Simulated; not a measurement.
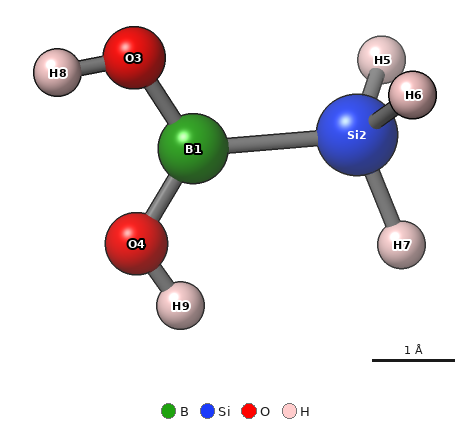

*The structure as given in the input (ball-and-stick view, seen at a tilt; atoms are numbered from 1 in the order of the input).*

Bond lengths as drawn: B–O 1.36 to 1.37 Å, B–Si 2.04 Å, H–O 0.96 Å and H–Si 1.49 Å.

**BSiH$_{5}$O$_{2}$: geometry relaxation**

BSiH$_{5}$O$_{2}$, computed with RKS PBE0-D4/def2-TZVP.

Figures and captions count atoms from 1; the log counts them from 0 in places.

## Input file
```yaml
crystal:
  periodic: [false, false, false]
  atoms:
    - {symbol: B, position_ang: [-0.833085, -0.194762, -0.136318]}
    - {symbol: Si, position_ang: [1.020118, -1.035511, -0.061412]}
    - {symbol: O, position_ang: [-0.968786, 1.146840, 0.095157]}
    - {symbol: O, position_ang: [-1.975978, -0.882422, -0.405934]}
    - {symbol: H, position_ang: [1.920468, -0.440651, -1.082975]}
    - {symbol: H, position_ang: [1.630950, -0.869398, 1.282957]}
    - {symbol: H, position_ang: [0.891659, -2.495696, -0.342044]}
    - {symbol: H, position_ang: [-1.882792, 1.450463, 0.037318]}
    - {symbol: H, position_ang: [-1.842699, -1.819221, -0.562555]}
basis:
  gaussian: {orbitals: def2-TZVP}
hamiltonian: {xc: pbe0, dispersion: d4}
relax: {f_tol: 0.005, max_steps: 200}
```

Machine: 8 threads of Intel Xeon, 31 GiB of memory available, shared host.

Launched with:
```bash
dft run in.yaml --threads 8 --pin off --events-out ev --progress --plain --max-ram 19148MiB
```

## The program's output
```
Functional definition: PBE0
  name "PBE0"
  cite "Adamo & Barone, J. Chem. Phys. 110, 6158 (1999) doi:10.1063/1.478522"
  cite "Perdew, Burke & Ernzerhof, Phys. Rev. Lett. 77, 3865 (1996) doi:10.1103/PhysRevLett.77.3865"
  parent pbe
  parameter a = 0.25
  parameter kappa = 0.804
  parameter beta = 0.06672455060314922
  exchange = (1 - a)*pbe_x(kappa = kappa, mu = beta*pi^2/3) + a*exact_x
  correlation = pbe_c(beta = beta)
959 factors; their error is unknown
mean field evaluation 1: about -12718.8563 eV, gradient 6.4e1 eV
mean field evaluation 2: about -12710.7142 eV, gradient 9.4e1 eV
mean field evaluation 4: about -12725.4526 eV, gradient 2.2e0 eV
mean field evaluation 8: about -12725.4654 eV, gradient 1.1e-1 eV
mean field evaluation 16: about -12725.5077 eV, gradient 7.3e-5 eV
mean field -12725.50772656 eV, -467.6537832921 hartree, gradient 7.3e-5 eV, S^2 0.000000; 0 other end points of the search recorded, 0 dependent functions left out
the calculation of the forces begins
reference -12725.50775846 eV, -467.6537844643 hartree; 20, 20 occupied and 140, 140 virtual orbitals, 959 factors
relax step   1: F+E_penalty+E_count = -12725.63017159 eV  Δ(F+E_penalty+E_count) = +0.000e0 eV  max|allowed force component| = 6.392e-1 eV/Å  Δτ_max = 0.0000 Å  (27 SCF iters, accepted)
these checks for a lower state are left out or cut short: starts, cluster_reference, orbital_swaps, neighbouring_geometries, increment
959 factors; their error is unknown
mean field -12725.51438710 eV, -467.6540280626 hartree, gradient 1.8e-5 eV, S^2 0.000000; 0 other end points of the search recorded, 0 dependent functions left out
the calculation of the forces begins
reference -12725.51441898 eV, -467.6540292342 hartree; 20, 20 occupied and 140, 140 virtual orbitals, 959 factors
relax step   2: F+E_penalty+E_count = -12725.63683331 eV  Δ(F+E_penalty+E_count) = -6.662e-3 eV  max|allowed force component| = 2.738e-1 eV/Å  Δτ_max = 0.0197 Å  (31 SCF iters, accepted)
these checks for a lower state are left out or cut short: starts, cluster_reference, orbital_swaps, neighbouring_geometries, increment
959 factors; their error is unknown
mean field -12725.51542320 eV, -467.6540661383 hartree, gradient 1.8e-5 eV, S^2 0.000000; 0 other end points of the search recorded, 0 dependent functions left out
the calculation of the forces begins
reference -12725.51545506 eV, -467.6540673092 hartree; 20, 20 occupied and 140, 140 virtual orbitals, 959 factors
relax step   3: F+E_penalty+E_count = -12725.63798281 eV  Δ(F+E_penalty+E_count) = -1.150e-3 eV  max|allowed force component| = 3.312e-2 eV/Å  Δτ_max = 0.0108 Å  (32 SCF iters, accepted)
these checks for a lower state are left out or cut short: starts, cluster_reference, orbital_swaps, neighbouring_geometries, increment
959 factors; their error is unknown
mean field evaluation 32: about -12725.4716 eV, gradient 3.1e-1 eV
mean field -12725.51551266 eV, -467.6540694260 hartree, gradient 1.8e-5 eV, S^2 0.000000; 0 other end points of the search recorded, 0 dependent functions left out
the calculation of the forces begins
reference -12725.51554452 eV, -467.6540705970 hartree; 20, 20 occupied and 140, 140 virtual orbitals, 959 factors
relax step   4: F+E_penalty+E_count = -12725.63804451 eV  Δ(F+E_penalty+E_count) = -6.169e-5 eV  max|allowed force component| = 1.295e-2 eV/Å  Δτ_max = 0.0042 Å  (33 SCF iters, accepted)
these checks for a lower state are left out or cut short: starts, cluster_reference, orbital_swaps, neighbouring_geometries, increment
959 factors; their error is unknown
mean field -12725.51552924 eV, -467.6540700354 hartree, gradient 1.2e-5 eV, S^2 0.000000; 0 other end points of the search recorded, 0 dependent functions left out
the calculation of the forces begins
reference -12725.51556111 eV, -467.6540712065 hartree; 20, 20 occupied and 140, 140 virtual orbitals, 959 factors
relax step   5: F+E_penalty+E_count = -12725.63805529 eV  Δ(F+E_penalty+E_count) = -1.079e-5 eV  max|allowed force component| = 5.804e-3 eV/Å  Δτ_max = 0.0009 Å  (23 SCF iters, accepted)
these checks for a lower state are left out or cut short: starts, cluster_reference, orbital_swaps, neighbouring_geometries, increment
959 factors; their error is unknown
mean field -12725.51553134 eV, -467.6540701125 hartree, gradient 1.8e-5 eV, S^2 0.000000; 0 other end points of the search recorded, 0 dependent functions left out
the calculation of the forces begins
reference -12725.51556321 eV, -467.6540712836 hartree; 20, 20 occupied and 140, 140 virtual orbitals, 959 factors
relax step   6: F+E_penalty+E_count = -12725.63805931 eV  Δ(F+E_penalty+E_count) = -4.020e-6 eV  max|allowed force component| = 2.879e-3 eV/Å  Δτ_max = 0.0008 Å  (22 SCF iters, accepted)
959 factors; their error is unknown
mean field evaluation 64: about -12725.5155 eV, gradient 6.3e-4 eV
```

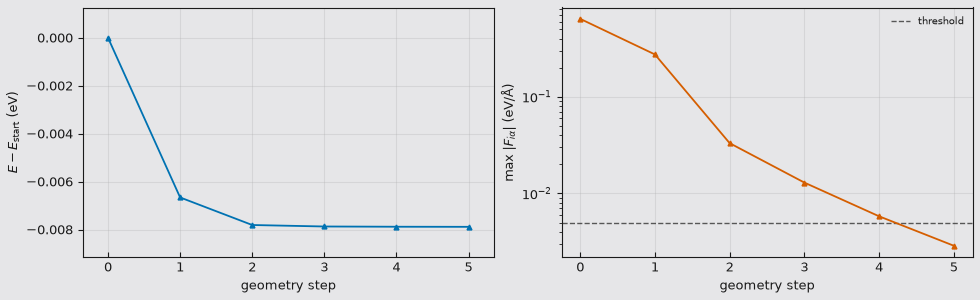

*Progress of the relaxation, step by step (the first geometry is step 0 here and step 1 in the log).*

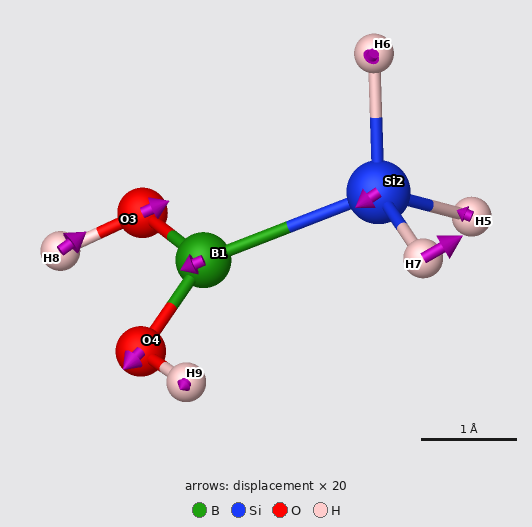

*The starting structure with the displacements as pink arrows, magnified 20 times (ball-and-stick view, seen at a tilt). The two geometries are laid on each other by the best rigid fit.*

Over 5 geometry steps the energy falls by 0.008 eV. Largest force component: 0.64 eV/Å at the start, 0.0029 eV/Å at the end. H7 moves most after the best rigid fit: 0.024 Å. By element the largest moves are H 0.024 Å, O 0.016 Å, Si 0.015 Å, B 0.014 Å. Among the contacts that change: B1–O3 1.368 → 1.357 Å, B1–O4 1.361 → 1.366 Å. (Atoms are counted from 1 in the order of the input.)

```
mean field -12725.51553134 eV, -467.6540701125 hartree, gradient 1.7e-5 eV, S^2 0.000000; 1 other end points of the search recorded, 0 dependent functions left out
the calculation of the forces begins
reference -12725.51556321 eV, -467.6540712836 hartree; 20, 20 occupied and 140, 140 virtual orbitals, 959 factors
Total energy: -12725.63809118 eV, -467.6585741036 hartree
Atom 0 at    -0.846001    -0.190367    -0.136816 Å, force     0.001932     0.002554    -0.002879 eV/Å
Atom 1 at     1.005374    -1.034746    -0.063130 Å, force    -0.002109     0.000779     0.000919 eV/Å
Atom 2 at    -0.953827     1.142010     0.095804 Å, force    -0.002020    -0.001395     0.000599 eV/Å
Atom 3 at    -1.989673    -0.886804    -0.408385 Å, force    -0.000327     0.000320     0.001357 eV/Å
Atom 4 at     1.915367    -0.436510    -1.077413 Å, force    -0.000671     0.000561    -0.000201 eV/Å
Atom 5 at     1.626701    -0.863978     1.278282 Å, force     0.000112    -0.000122     0.000387 eV/Å
Atom 6 at     0.915431    -2.499192    -0.340190 Å, force     0.000048    -0.000952    -0.000076 eV/Å
Atom 7 at    -1.865529     1.451472     0.039358 Å, force     0.002509    -0.000616     0.000090 eV/Å
Atom 8 at    -1.847987    -1.822242    -0.563315 Å, force     0.000526    -0.001129    -0.000197 eV/Å
Dipole moment:    -0.273728    -0.173047    -0.065877 e Å
```

## Trajectory as extended XYZ (Å, eV, eV/Å), 6 frames, from step=1 to step=6
```
9
Properties=species:S:1:pos:R:3:forces:R:3 step=1 energy=-12725.63017
B    -0.8331   -0.1948   -0.1363   -0.1028   0.6392   0.1058
Si    1.0201   -1.0355   -0.0614   -0.1733   0.0290  -0.0158
O    -0.9688    1.1468    0.0952    0.2150  -0.2886  -0.0271
O    -1.9760   -0.8824   -0.4059   -0.1174  -0.2551  -0.0620
H     1.9205   -0.4407   -1.0830    0.0438  -0.0038  -0.0030
H     1.6309   -0.8694    1.2830    0.0418  -0.0068   0.0113
H     0.8917   -2.4957   -0.3420    0.0588  -0.0186   0.0039
H    -1.8828    1.4505    0.0373    0.0428  -0.1009  -0.0132
H    -1.8427   -1.8192   -0.5626   -0.0088   0.0057   0.0000
9
Properties=species:S:1:pos:R:3:forces:R:3 step=2 energy=-12725.63683
B    -0.8426   -0.1899   -0.1366   -0.0552   0.2738   0.0434
Si    1.0078   -1.0335   -0.0626    0.0010  -0.0195  -0.0032
O    -0.9630    1.1468    0.0957    0.1154  -0.1690  -0.0168
O    -1.9844   -0.8852   -0.4075   -0.0553  -0.0896  -0.0233
H     1.9207   -0.4428   -1.0771    0.0040   0.0151  -0.0123
H     1.6326   -0.8695    1.2769    0.0003   0.0097   0.0173
H     0.9111   -2.4977   -0.3400   -0.0043  -0.0004  -0.0007
H    -1.8754    1.4528    0.0387   -0.0114  -0.0313  -0.0073
H    -1.8470   -1.8214   -0.5634    0.0056   0.0113   0.0028
9
Properties=species:S:1:pos:R:3:forces:R:3 step=3 energy=-12725.63798
B    -0.8448   -0.1899   -0.1370    0.0032  -0.0331  -0.0046
Si    1.0057   -1.0333   -0.0628    0.0010  -0.0110  -0.0024
O    -0.9537    1.1415    0.0959    0.0050   0.0262   0.0051
O    -1.9875   -0.8880   -0.4083   -0.0167   0.0070  -0.0011
H     1.9158   -0.4362   -1.0779   -0.0003  -0.0029   0.0027
H     1.6273   -0.8636    1.2788    0.0002  -0.0018  -0.0035
H     0.9101   -2.4977   -0.3402    0.0101   0.0032   0.0018
H    -1.8652    1.4504    0.0395   -0.0149   0.0069  -0.0006
H    -1.8479   -1.8236   -0.5639    0.0124   0.0055   0.0026
9
Properties=species:S:1:pos:R:3:forces:R:3 step=4 energy=-12725.63804
B    -0.8454   -0.1894   -0.1367   -0.0004  -0.0126  -0.0041
Si    1.0052   -1.0344   -0.0631    0.0053  -0.0012   0.0011
O    -0.9547    1.1427    0.0959    0.0042   0.0036   0.0017
O    -1.9882   -0.8872   -0.4083   -0.0130   0.0063   0.0002
H     1.9156   -0.4372   -1.0776   -0.0006   0.0005   0.0006
H     1.6271   -0.8645    1.2782   -0.0001   0.0004  -0.0004
H     0.9141   -2.4990   -0.3401   -0.0007   0.0016   0.0002
H    -1.8665    1.4514    0.0394   -0.0029   0.0004  -0.0003
H    -1.8476   -1.8227   -0.5636    0.0081   0.0010   0.0012
9
Properties=species:S:1:pos:R:3:forces:R:3 step=5 energy=-12725.63805
B    -0.8457   -0.1898   -0.1372   -0.0001  -0.0032   0.0022
Si    1.0054   -1.0346   -0.0630    0.0013   0.0001  -0.0008
O    -0.9544    1.1424    0.0958    0.0011  -0.0003  -0.0008
O    -1.9890   -0.8870   -0.4082   -0.0058   0.0039  -0.0009
H     1.9157   -0.4370   -1.0774   -0.0004   0.0006  -0.0003
H     1.6273   -0.8644    1.2782   -0.0012   0.0007   0.0004
H     0.9148   -2.4990   -0.3400   -0.0005  -0.0003  -0.0002
H    -1.8662    1.4514    0.0395    0.0010  -0.0009   0.0000
H    -1.8480   -1.8224   -0.5635    0.0046  -0.0008   0.0005
9
Properties=species:S:1:pos:R:3:forces:R:3 step=6 energy=-12725.63806
B    -0.8460   -0.1904   -0.1368    0.0019   0.0026  -0.0029
Si    1.0054   -1.0347   -0.0631   -0.0021   0.0008   0.0009
O    -0.9538    1.1420    0.0958   -0.0020  -0.0014   0.0006
O    -1.9897   -0.8868   -0.4084   -0.0003   0.0003   0.0014
H     1.9154   -0.4365   -1.0774   -0.0007   0.0006  -0.0002
H     1.6267   -0.8640    1.2783    0.0001  -0.0001   0.0004
H     0.9154   -2.4992   -0.3402    0.0000  -0.0010  -0.0001
H    -1.8655    1.4515    0.0394    0.0025  -0.0006   0.0001
H    -1.8480   -1.8222   -0.5633    0.0005  -0.0011  -0.0002
```

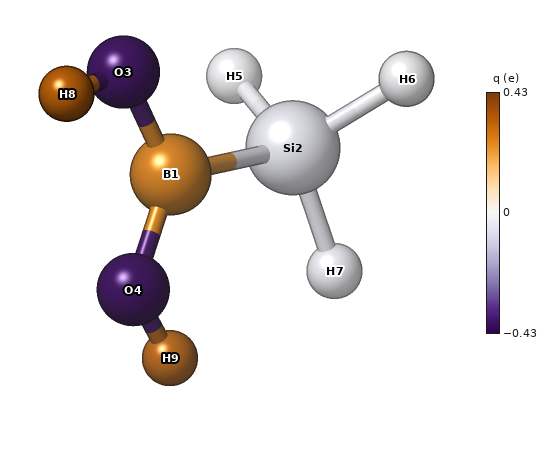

*Mulliken charges, as the colour of each atom (ball-and-stick view, seen at a tilt; atoms are numbered from 1 in the order of the input; Mulliken charges depend strongly on the basis).*

By element: B +0.27, Si −0.05, O −0.41 to −0.40 and H −0.04 to +0.34 e.

## Summary

- outcome: converged
- total energy: −12725.6381 eV
- mean-field energy: −12725.5156 eV
- dispersion energy: −0.1225 eV
- SCF solution under orbital rotations: stable
- largest force (length of the vector) at the end: 0.004 eV/Å
- dipole moment: 1.59 D
- wall time: 7 s (CPU time 43 s)
- peak memory: 0.59 GiB
